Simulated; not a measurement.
# Formation energy of H_i in LiBr

An H interstitial, placed behind a Br atom, on its antibonding side (H_i) in LiBr (Fm3̄m), in a supercell of 54 atoms, by PBEsol. Formation energies are given with chemical potentials of the pure elements. Each straight piece belongs to one charge state, whose charge is the slope; dots mark the transition levels.

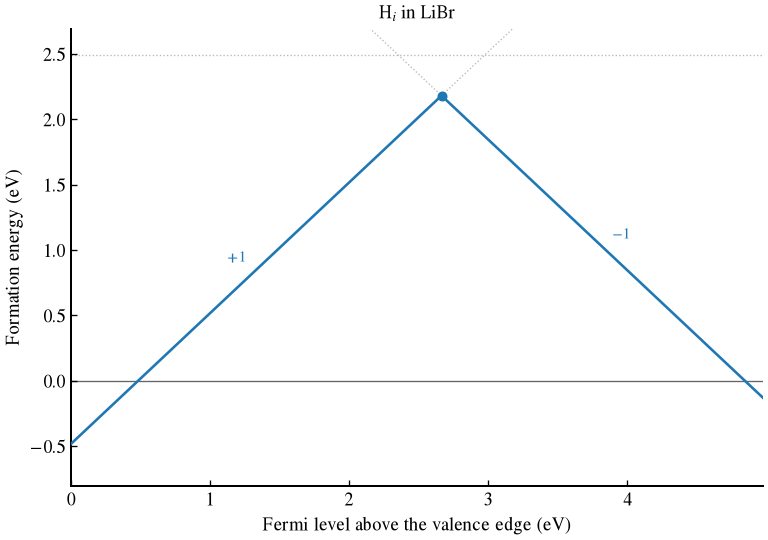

From the valence edge to the conduction edge the lowest charge state goes +1 → −1. The transition level is ε(+1/−1) = 2.67 eV, counted from the valence edge. 0 is never the lowest state: the defect goes from +1 straight to −1, which is called negative-U behaviour.

```
charge state  formation energy at the valence edge (eV)  at the conduction edge (eV)
          +1                                      −0.48                         4.49
           0                                       2.49                         2.49
          −1                                       4.85                        −0.13
```

Charge states from +1 to −1 were run. Only this site was run; in some charge states another one may be lower. The corrections for finite cell size reach 0.21 eV. PBEsol gives a gap of 4.98 eV, probably less than the measured one, and it can misplace deep levels by an eV or more. H is taken from the pure element. If one of its compounds is more stable under these conditions, the defect costs more, by the same amount in every charge state.

Unless a measurement is named, the values are calculated.

Wall times in the study that this comes from, which may hold more runs than are used here, all on 4 threads of Arm Neoverse V1, shared host:

| run | level | formula | atoms | charge | k-mesh | cutoff | runs | wall time |
| --- | --- | --- | --- | --- | --- | --- | --- | --- |
| relaxation of atoms | PBEsol | Li27HBr27 | 55 | -1 | 1×1×1 | 420 eV | 1 | 1.8 min |
| relaxation of atoms | PBEsol, spin-polarised | Li27HBr27 | 55 | 0 | 1×1×1 | 420 eV | 1 | 3.7 min |
| relaxation of atoms | PBEsol | Li27HBr27 | 55 | +1 | 1×1×1 | 420 eV | 1 | 90 s |
| SCF | PBEsol | LiBr | 54 | 0 | 1×1×1 | 420 eV | 1 | 7.5 s |
| SCF and bands | PBEsol | LiBr | 2 | 0 | 9×9×9 | 420 eV | 2 | 0.76 to 0.8 s each |
| SCF, from a saved state | PBEsol | Li27HBr27 | 55 | -1 | 2×2×2 | 420 eV | 1 | 60 s |
| SCF, from a saved state | PBEsol, spin-polarised | Li27HBr27 | 55 | 0 | 2×2×2 | 420 eV | 2 | 1.9 to 2.1 min each |
| SCF and fields at the nuclei, from a saved state | PBEsol, spin-polarised | Li27HBr27 | 55 | 0 | 2×2×2 | 420 eV | 1 | 2.3 min |
| SCF, from a saved state | PBEsol | Li27HBr27 | 55 | +1 | 2×2×2 | 420 eV | 1 | 66 s |
| SCF | PBEsol | LiBr | 54 | 0 | 2×2×2 | 420 eV | 1 | 13 s |
| place-levels (post-processing) | PBEsol | Li27HBr27 | 55 | 0 | – | – | 1 | 0.4 s |

Each time is that of one step. Some steps read the files of earlier runs, which need not all be listed here.
